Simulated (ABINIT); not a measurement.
# SnS2 (P-3m1): Bethe-Salpeter spectra with ABINIT, part 3 of 3

Wanted: excitons and ε₂ of SnS2 (P-3m1), with cost.

ABINIT 10.8.3; PBE and many-body steps on it, plane waves. Known limits of the many-body steps: not at the basis limit; no spin-orbit coupling; coarse k mesh; bindings not settled in the k mesh.

So far. Step 10 (Empty states on the mesh, 9×9×6 mesh, 29 bands): On this mesh the gap is 1.355 eV. Step 11 (k mesh (9×9×6)): The lowest state lies at 2.586 eV, 0.215 eV under the direct gap.

## 12. Empty states on the mesh, 12×12×6 mesh, 29 bands

This step: DFT, PBE, plane waves, norm-conserving pseudopotentials.

The input, run.abi:

```
acell 3*1.0 Angstrom
rprim 
  3.645599877581 0.000000028408 0.000000000000
  -1.822799963392 3.157182091815 0.000000000000
  0.000000000000 0.000000000000 5.893400000000
ntypat 2
znucl 50 16
natom 3
typat 1 2 2
xred 
  0.000000000000 0.000000000000 0.000000000000
  0.333333333333 0.666666666667 0.252321583226
  0.666666666667 0.333333333333 0.747678416774
pp_dirpath "pseudos"
pseudos "Sn.upf, S.upf"
ecut 38
ngkpt 12 12 6
nshiftk 1
shiftk 0 0 0
kptopt 1
chksymbreak 0
iscf -2
irdden 1
istwfk *1
nband 29
nbdbuf 4
tolwfr 1e-09
nstep 60
prtvol 0
indata_prefix "in"
outdata_prefix "out"
tmpdata_prefix "tmp"
```

The run is started by

```console
$ OMP_NUM_THREADS=1 mpirun -n 8 abinit run.abi > log
```

Numbers of over 12 decimals in the logs are rounded to 6 here.

The program printed:

```text
.Version 10.8.3 of ABINIT. v10.8.2 released Aug 2026.

 Symmetries : space group P-3 m 1 (#164); Bravais hP (primitive hexag.)
[... echo of the input left out ...]
== DATASET  1 ==================================================================
-   mpi_nproc: 8, omp_nthreads: 1 (-1 if OMP is not activated)

--- !DatasetInfo
iteration_state: {dtset: 1, }
dimensions: {natom: 3, nkpt: 100, mband: 29, nsppol: 1, nspinor: 1, nspden: 1, mpw: 5179, }
cutoff_energies: {ecut:  38.0, pawecutdg:  -1.0, }
[...]
-0.59324   -0.33102   -0.25662   -0.03460    0.15326    0.15326    0.16255    0.16255
   0.17442    0.24514    0.31113    0.37551    0.37551    0.50054    0.52456    0.52456
   0.56599    0.58310    0.58310    0.60258    0.61699
 prteigrs : prtvol=0 or 1, do not print more k-points.

== END DATASET(S) ==============================================================
================================================================================

 -outvars: echo values of variables after computation  --------
            nband          29
             nkpt         100
          spgroup         164
 [... the other variables as echoed above ...]

 Calculation completed.
```

Wall time 29 s (8 MPI ranks of Arm Neoverse V2, shared host); peak memory 0.74 GiB; 3.8 min of CPU time.

This step gave:

```
gap                                                           : 1.367 eV
k of the valence top                                          : 0.0833, 0.0833, 0
k of the conduction bottom                                    : -0.4167, 0, 0.3333
least direct gap                                              : 1.914 eV
k points computed                                             : 100
lowest point of the top converged band, above the valence top : 9.673 eV
```

On this mesh the gap is 1.367 eV.

## 13. k mesh (12×12×6)

This step: Bethe-Salpeter equation on PBE with a scissors shift, plane waves, norm-conserving pseudopotentials.

run.abi, as its differences from that of step 12:

```diff
@@ -21,10 +21,21 @@
 chksymbreak 0
-iscf -2
+istwfk *1
+occopt 1
+irdwfk 1
+optdriver 99
+bs_calctype 1
+mbpt_sciss 0.905 eV
+bs_loband 16
+nband 18
+bs_exchange_term 1
+bs_coulomb_term 21
+bs_coupling 0
+bs_algorithm 1
+bs_freq_mesh 0 6 0.05 eV
+zcut 0.1 eV
+ecuteps 3
+ecutwfn 19
+inclvkb 2
+mdf_epsinf 7.91
 irdden 1
-istwfk *1
-nband 29
-nbdbuf 4
-tolwfr 1e-09
-nstep 60
-prtvol 0
 indata_prefix "in"
```

The program printed:

```text
.Version 10.8.3 of ABINIT. v10.8.2 released Aug 2026.

 Symmetries : space group P-3 m 1 (#164); Bravais hP (primitive hexag.)
[... echo of the input left out ...]
== DATASET  1 ==================================================================
-   mpi_nproc: 8, omp_nthreads: 1 (-1 if OMP is not activated)

--- !DatasetInfo
iteration_state: {dtset: 1, }
dimensions: {natom: 3, nkpt: 100, mband: 18, nsppol: 1, nspinor: 1, nspden: 1, mpw: 1834, }
cutoff_energies: {ecut:  19.0, pawecutdg:  -1.0, }
[...]
Writing KS-RPA macroscopic dielectric function without local fields to file: out_RPA_NLF_MDF
 Writing GW-RPA macroscopic dielectric function without local fields to file: out_GW_NLF_MDF
 Writing EXC Macroscopic dielectric function to file: out_EXC_MDF

== END DATASET(S) ==============================================================
================================================================================

 -outvars: echo values of variables after computation  --------
           etotal      0.0000000000E+00
            nband          18
             nkpt         100
          spgroup         164
 [... the other variables as echoed above ...]

 Calculation completed.
```

The job ended after 47 s (8 MPI ranks; peak memory 2.2 GiB; 6.3 min of CPU time).

This step gave:

* direct gap of the transition levels: 2.819 eV
* transitions in the window: 1728
* first strong exciton (over a fiftieth of the strongest listed): 2.641 eV
* lowest state: 2.641 eV
* binding of the lowest state below the direct gap: 0.1783 eV
* Coulomb term of one mesh cell: 0.1332 eV

The binding is 1.3 times the screened Coulomb term of one mesh cell (0.13 eV), so it is not shown settled.

The lowest state lies at 2.641 eV, 0.178 eV under the direct gap.

The window of bands is narrower than in the first exciton run, so this row is not like for like with it.

## 14. Empty states on the mesh, 12×12×8 mesh, 29 bands

This step: DFT, PBE, plane waves, norm-conserving pseudopotentials.

run.abi, as its differences from that of step 13:

```diff
@@ -16,3 +16,3 @@
 ecut 38
-ngkpt 12 12 6
+ngkpt 12 12 8
 nshiftk 1
@@ -21,21 +21,10 @@
 chksymbreak 0
+iscf -2
+irdden 1
 istwfk *1
-occopt 1
-irdwfk 1
-optdriver 99
-bs_calctype 1
-mbpt_sciss 0.905 eV
-bs_loband 16
-nband 18
-bs_exchange_term 1
-bs_coulomb_term 21
-bs_coupling 0
-bs_algorithm 1
-bs_freq_mesh 0 6 0.05 eV
-zcut 0.1 eV
-ecuteps 3
-ecutwfn 19
-inclvkb 2
-mdf_epsinf 7.91
-irdden 1
+nband 29
+nbdbuf 4
+tolwfr 1e-09
+nstep 60
+prtvol 0
 indata_prefix "in"
```

The program printed:

```text
.Version 10.8.3 of ABINIT. v10.8.2 released Aug 2026.

 Symmetries : space group P-3 m 1 (#164); Bravais hP (primitive hexag.)
[... echo of the input left out ...]
== DATASET  1 ==================================================================
-   mpi_nproc: 8, omp_nthreads: 1 (-1 if OMP is not activated)

--- !DatasetInfo
iteration_state: {dtset: 1, }
dimensions: {natom: 3, nkpt: 131, mband: 29, nsppol: 1, nspinor: 1, nspden: 1, mpw: 5185, }
cutoff_energies: {ecut:  38.0, pawecutdg:  -1.0, }
[...]
-0.59324   -0.33102   -0.25662   -0.03460    0.15326    0.15326    0.16255    0.16255
   0.17442    0.24514    0.31113    0.37551    0.37551    0.50054    0.52456    0.52456
   0.56599    0.58310    0.58310    0.60258    0.61699
 prteigrs : prtvol=0 or 1, do not print more k-points.

== END DATASET(S) ==============================================================
================================================================================

 -outvars: echo values of variables after computation  --------
            nband          29
             nkpt         131
          spgroup         164
 [... the other variables as echoed above ...]

 Calculation completed.
```

Wall time 37 s (8 MPI ranks); peak memory 0.81 GiB; 4.9 min of CPU time.

Numbers from this step:

```yaml
gap: 1.382 eV
k_of_the_valence_top: 0.0833, 0.0833, 0
k_of_the_conduction_bottom: 0.5, 0, 0.375
least_direct_gap: 1.882 eV
k_points_computed: 131
lowest_point_of_the_top_converged_band_above_the_valence_top: 9.673 eV
```

On this mesh the gap is 1.382 eV.

## 15. k mesh (12×12×8)

This step: Bethe-Salpeter equation on PBE with a scissors shift, plane waves, norm-conserving pseudopotentials.

run.abi, as its differences from that of step 14:

```diff
@@ -21,10 +21,21 @@
 chksymbreak 0
-iscf -2
+istwfk *1
+occopt 1
+irdwfk 1
+optdriver 99
+bs_calctype 1
+mbpt_sciss 0.905 eV
+bs_loband 16
+nband 18
+bs_exchange_term 1
+bs_coulomb_term 21
+bs_coupling 0
+bs_algorithm 1
+bs_freq_mesh 0 6 0.05 eV
+zcut 0.1 eV
+ecuteps 3
+ecutwfn 19
+inclvkb 2
+mdf_epsinf 7.91
 irdden 1
-istwfk *1
-nband 29
-nbdbuf 4
-tolwfr 1e-09
-nstep 60
-prtvol 0
 indata_prefix "in"
```

The program printed:

```text
.Version 10.8.3 of ABINIT. v10.8.2 released Aug 2026.

 Symmetries : space group P-3 m 1 (#164); Bravais hP (primitive hexag.)
[... echo of the input left out ...]
== DATASET  1 ==================================================================
-   mpi_nproc: 8, omp_nthreads: 1 (-1 if OMP is not activated)

--- !DatasetInfo
iteration_state: {dtset: 1, }
dimensions: {natom: 3, nkpt: 131, mband: 18, nsppol: 1, nspinor: 1, nspden: 1, mpw: 1830, }
cutoff_energies: {ecut:  19.0, pawecutdg:  -1.0, }
[...]
Writing KS-RPA macroscopic dielectric function without local fields to file: out_RPA_NLF_MDF
 Writing GW-RPA macroscopic dielectric function without local fields to file: out_GW_NLF_MDF
 Writing EXC Macroscopic dielectric function to file: out_EXC_MDF

== END DATASET(S) ==============================================================
================================================================================

 -outvars: echo values of variables after computation  --------
           etotal      0.0000000000E+00
            nband          18
             nkpt         131
          spgroup         164
 [... the other variables as echoed above ...]

 Calculation completed.
```

Run time: 88 s. Hardware: 8 MPI ranks; peak memory 2.8 GiB; 12 min of CPU time.

This step gave:

```
direct gap of the transition levels                            : 2.786 eV
transitions in the window                                      : 2304
first strong exciton (over a fiftieth of the strongest listed) : 2.631 eV
lowest state                                                   : 2.631 eV
binding of the lowest state below the direct gap               : 0.1550 eV
Coulomb term of one mesh cell                                  : 0.1210 eV
```

The binding is 1.3 times the screened Coulomb term of one mesh cell (0.12 eV), so it is not shown settled.

The lowest state lies at 2.631 eV, 0.155 eV under the direct gap.

Mean over the three Cartesian directions of q; broadening 0.1 eV; transition window only. Limits: finite bands, cutoff and mesh; no spin-orbit coupling; exciton not shown settled in the k mesh. The ε₂ by photon energy; read off at these points:

```csv
photon energy (eV),BSE,no electron-hole interaction,"Kohn-Sham, no shift"
0.000,0,0,0
0.250,0.00553,0.00463,0.0114
0.500,0.0114,0.00957,0.0243
0.750,0.0182,0.0151,0.0406
1.000,0.0265,0.0218,0.0638
1.250,0.0373,0.0301,0.102
1.500,0.0526,0.0415,0.179
1.750,0.0760,0.0579,0.431
2.000,0.116,0.0838,1.42
2.250,0.201,0.131,3.03
2.500,0.480,0.241,3.87
2.750,1.72,0.748,4.53
2.900,3.37,1.39,4.92
3.000,3.52,2.28,4.30
3.250,4.14,3.24,3.45
3.500,4.38,4.17,2.57
3.750,3.66,4.82,1.87
3.800,3.44,4.92,1.53
4.000,3.03,3.76,0.584
4.250,2.59,3.43,0.209
4.500,2.04,2.55,0.118
4.750,0.710,1.30,0.0787
5.000,0.222,0.359,0.0566
5.250,0.122,0.165,0.0428
5.500,0.0800,0.102,0.0336
5.750,0.0574,0.0703,0.027
```

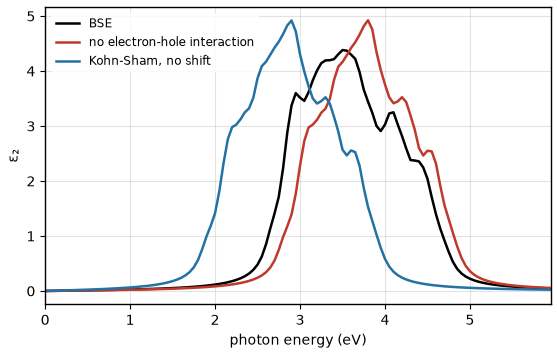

ε₂ against photon energy.

The window of bands is narrower than in the first exciton run, so this row is not like for like with it.

## 16. Triplet (no exchange term)

run.abi, as its differences from that of step 15:

```diff
@@ -16,3 +16,3 @@
 ecut 38
-ngkpt 12 12 8
+ngkpt 3 3 2
 nshiftk 1
@@ -27,6 +27,6 @@
 mbpt_sciss 0.905 eV
-bs_loband 16
-nband 18
-bs_exchange_term 1
-bs_coulomb_term 21
+bs_loband 13
+nband 19
+bs_exchange_term 0
+bs_coulomb_term 11
 bs_coupling 0
@@ -38,4 +38,3 @@
 inclvkb 2
-mdf_epsinf 7.91
-irdden 1
+irdscr 1
 indata_prefix "in"
```

The program printed:

```text
.Version 10.8.3 of ABINIT. v10.8.2 released Aug 2026.

 Symmetries : space group P-3 m 1 (#164); Bravais hP (primitive hexag.)
[... echo of the input left out ...]
== DATASET  1 ==================================================================
-   mpi_nproc: 8, omp_nthreads: 1 (-1 if OMP is not activated)

--- !DatasetInfo
iteration_state: {dtset: 1, }
dimensions: {natom: 3, nkpt: 6, mband: 19, nsppol: 1, nspinor: 1, nspden: 1, mpw: 1830, }
cutoff_energies: {ecut:  19.0, pawecutdg:  -1.0, }
[...]
Writing KS-RPA macroscopic dielectric function without local fields to file: out_RPA_NLF_MDF
 Writing GW-RPA macroscopic dielectric function without local fields to file: out_GW_NLF_MDF
 Writing EXC Macroscopic dielectric function to file: out_EXC_MDF

== END DATASET(S) ==============================================================
================================================================================

 -outvars: echo values of variables after computation  --------
           etotal      0.0000000000E+00
            nband          19
             nkpt           6
          spgroup         164
 [... the other variables as echoed above ...]

 Calculation completed.
```

Run time: 2.6 s. Hardware: 8 MPI ranks; peak memory 0.09 GiB.

The lowest triplet lies at 2.483 eV; without spin-orbit coupling triplets are dark, so no spectrum is read.

## 17. Window without empty bands

run.abi, as its differences from that of step 16:

```diff
@@ -28,4 +28,4 @@
 bs_loband 13
-nband 19
-bs_exchange_term 0
+nband 17
+bs_exchange_term 1
 bs_coulomb_term 11
@@ -34,3 +34,3 @@
 bs_freq_mesh 0 6 0.05 eV
-zcut 0.1 eV
+zcut 0.15 eV
 ecuteps 3
```

The program printed:

```text
.Version 10.8.3 of ABINIT. v10.8.2 released Aug 2026.

 Symmetries : space group P-3 m 1 (#164); Bravais hP (primitive hexag.)
================================================================================
 Values of the parameters that define the memory need of the present run
     intxc =       0    ionmov =       0      iscf =       7    lmnmax =       6
     lnmax =       6     mgfft =      45  mpssoang =       3    mqgrid =    3001
     natom =       3  nloc_mem =       1    nspden =       1   nspinor =       1
    nsppol =       1      nsym =      12    n1xccc =    2501    ntypat =       2
    occopt =       1   xclevel =       2
-    mband =          17        mffmem =           1         mkmem =           1
       mpw =        1830          nfft =       40500          nkpt =           6
================================================================================
  Rough estimation (10% accuracy) of disk space for files :
================================================================================

--------------------------------------------------------------------------------
------------- Echo of variables that govern the present computation ------------
--------------------------------------------------------------------------------
 -outvars: echo values of preprocessed input variables --------
            acell      1.8897261259E+00  1.8897261259E+00  1.8897261259E+00 Bohr

     bs_algorithm           1
     bs_freq_mesh      0.00000000E+00  2.20495933E-01  1.83746611E-03 Hartree
        bs_loband          13
      chksymbreak           0
             ecut      1.90000000E+01 Hartree
          ecuteps      3.00000000E+00 Hartree
          ecutwfn      1.90000000E+01 Hartree
-          fftalg         312
           irdscr           1
[...]
- 50.00000  22.00000  171031                  znucl, zion, pspdat
12 -101130 2 -1 1628                          pspcod,pspxc,lmax,lloc,mmax
     nproj     2     2     2
  pspatm : epsatm=   27.31087254
         --- l  ekb(1:nproj) -->
[...]
pspatm: atomic psp has been read  and splines computed

- S Generated using ONCVPSP code by D. R. Hamann
- 16.00000   6.00000  220131                  znucl, zion, pspdat
12 -101130 2 -1 1148                          pspcod,pspxc,lmax,lloc,mmax
     nproj     2     2     2
  pspatm : epsatm=    9.04179067
         --- l  ekb(1:nproj) -->
[...]
1    3.022426    0.737017
             2   -5.033160   -1.531047
 pspatm: atomic psp has been read  and splines computed

   1.54341143E+03                                ecore*ucvol(ha*bohr**3)
--------------------------------------------------------------------------------

 ==== K-mesh for the wavefunctions ====
 Number of points in the irreducible wedge :     6
 Reduced coordinates and weights :

     1)     0.00000000E+00  0.00000000E+00  0.00000000E+00       0.05556
     2)     3.33333333E-01  0.00000000E+00  0.00000000E+00       0.33333
     3)     3.33333333E-01  3.33333333E-01  0.00000000E+00       0.11111
[...]
Together with 12 symmetry operations and time-reversal symmetry
 yields    18 points in the full Brillouin Zone.

 ==== Q-mesh for the screening function ====
 Number of points in the irreducible wedge :     6
 Reduced coordinates and weights :

[...]
5)     3.33333333E-01  0.00000000E+00  5.00000000E-01       0.33333
     6)     3.33333333E-01  3.33333333E-01  5.00000000E-01       0.11111

 Together with 12 symmetry operations and time-reversal symmetry
 yields    18 points in the full Brillouin Zone.

--- !ERROR
message: |
    BSp%nbnds cannot be smaller than homo
    while BSp%nbnds = 17 and Dtset%nelect =    34.00

--- !ERROR
message: |
    BSp%nbnds cannot be smaller than homo
    while BSp%nbnds = 17 and Dtset%nelect =    34.00

--- from the log ---
BSp%nbnds cannot be smaller than homo
    while BSp%nbnds = 17 and Dtset%nelect =    34.00
```

It took 1.7 s on 8 MPI ranks; peak memory 0.06 GiB.

The run stopped with an error after 1.7 s.

The program's words: BSp%nbnds cannot be smaller than homo while BSp%nbnds = 17 and Dtset%nelect =    34.00

The fault put into this input: window without empty bands.

## 18. The runs together

Times are wall times on 8 MPI ranks of Arm Neoverse V2, shared host, good to a factor of about two.

| run | mesh | transitions | broadening (eV) | direct gap (eV) | lowest state (eV) | binding (eV) | mesh cell's term (eV) | tallest peak (eV) | height | time |
| --- | --- | --- | --- | --- | --- | --- | --- | --- | --- | --- |
| excitons | 3×3×2 | 180 | 0.1 | 2.829 | 2.594 | 0.235 | 0.336 | 4.30 | 56.1 | 2.6 s |
| model screening | 3×3×2 | 36 | 0.1 | 2.829 | 2.475 | 0.354 | 0.484 | 2.50 | 9.08 | 2.4 s |
| k mesh (6×6×4) | 6×6×4 | 288 | 0.1 | 2.796 | 2.536 | 0.260 | 0.242 | 3.55 | 5.07 | 4.6 s |
| k mesh (9×9×6) | 9×9×6 | 972 | 0.1 | 2.800 | 2.586 | 0.215 | 0.161 | 3.35 | 4.34 | 17 s |
| k mesh (12×12×6) | 12×12×6 | 1728 | 0.1 | 2.819 | 2.641 | 0.178 | 0.133 | 3.60 | 4.45 | 47 s |
| k mesh (12×12×8) | 12×12×8 | 2304 | 0.1 | 2.786 | 2.631 | 0.155 | 0.121 | 3.50 | 4.38 | 88 s |
| triplet (no exchange term) | 3×3×2 | 180 | 0.1 | 2.829 | 2.483 | 0.346 | 0.336 | - | - | 2.6 s |

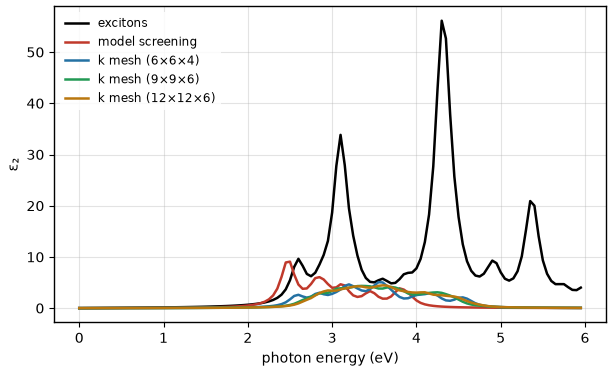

The spectra of the runs.

## 19. What came out

```
excitons                   : lowest state 2.594 eV (not settled in the k mesh)
model screening            : lowest state 2.475 eV (not settled in the k mesh)
k mesh (6×6×4)             : lowest state 2.536 eV (not settled in the k mesh)
k mesh (9×9×6)             : lowest state 2.586 eV (not settled in the k mesh)
k mesh (12×12×6)           : lowest state 2.641 eV (not settled in the k mesh)
k mesh (12×12×8)           : lowest state 2.631 eV (not settled in the k mesh)
triplet (no exchange term) : lowest state 2.483 eV (not settled in the k mesh)
```

On the 3×3×2 mesh the lowest exciton lies at 2.594 eV, 0.235 eV below the direct gap; one cell of the mesh carries a screened Coulomb term of 0.34 eV by a cubic estimate, rough for this lattice, so this binding is not shown settled. Between the two densest meshes the binding falls by 1.91 of the fall in the mesh cell's term (the screened Coulomb energy of a charge repeated on the supercell that the mesh stands for). The binding is still 1.3 times that term, so the mesh does not resolve the exciton and no limit can be drawn. Model screening, against «excitons (3×3×2)»: the lowest state moves by −0.119 eV (keys changed: bs_loband, nband, bs_coulomb_term, irdscr, mdf_epsinf and irdden). k mesh (6×6×4), against «model screening (3×3×2)»: the lowest state moves by +0.060 eV (keys changed: ngkpt). k mesh (9×9×6), against «k mesh (6×6×4)»: the lowest state moves by +0.050 eV (keys changed: ngkpt). k mesh (12×12×6), against «k mesh (9×9×6)»: the lowest state moves by +0.055 eV (keys changed: ngkpt). k mesh (12×12×8), against «k mesh (12×12×6)»: the lowest state moves by −0.009 eV (keys changed: ngkpt). Triplet (no exchange term), against «excitons (3×3×2)»: the lowest state moves by −0.111 eV (keys changed: bs_exchange_term). Triplets are dark. A rigid shift treats all transitions alike. In the G0W0 table the openings from the upper filled bands to the empty bands at the same k run from +0.80 to +0.94 eV (median +0.87), where the shift is +0.91 eV, so peaks stand off by such differences. Lines within a few meV of each other can be one level split by numerical noise, or distinct levels. Screening is static and electronic alone, and only transitions inside the band window count. The 3×3×2 mesh is coarse for this cell, which bears on the long-range parts of exchange and screening. The many-body steps are scalar-relativistic: spin-orbit coupling is not in them.

[Paths, hosts, dates, memory and timing lines, banners, echoed tables and standing remarks are left out of the program output.]

[Logs are printed without paths, hosts, clocks, repeated set-up lines and the standing remarks that a program may print on its own settings, such as how far it seeks lower states.]

[Runs of the session that timed out or met a known fault of the program may be left out.]

[Hosts, paths, dates, database ids (printed as entryN), source tags and the programs' standing remarks are cut or masked in the printed files.]

[G0W0 gaps are taken among the corrected bands and points alone; a level outside them can change the order at an edge.]

[Where the unnamed code stands beside ABINIT at settings called matched, ABINIT's density can come from a denser mesh and the files from another edition; pairs whose starting gaps differed by over 0.03 eV were left out, so agreement reads better than it is.]
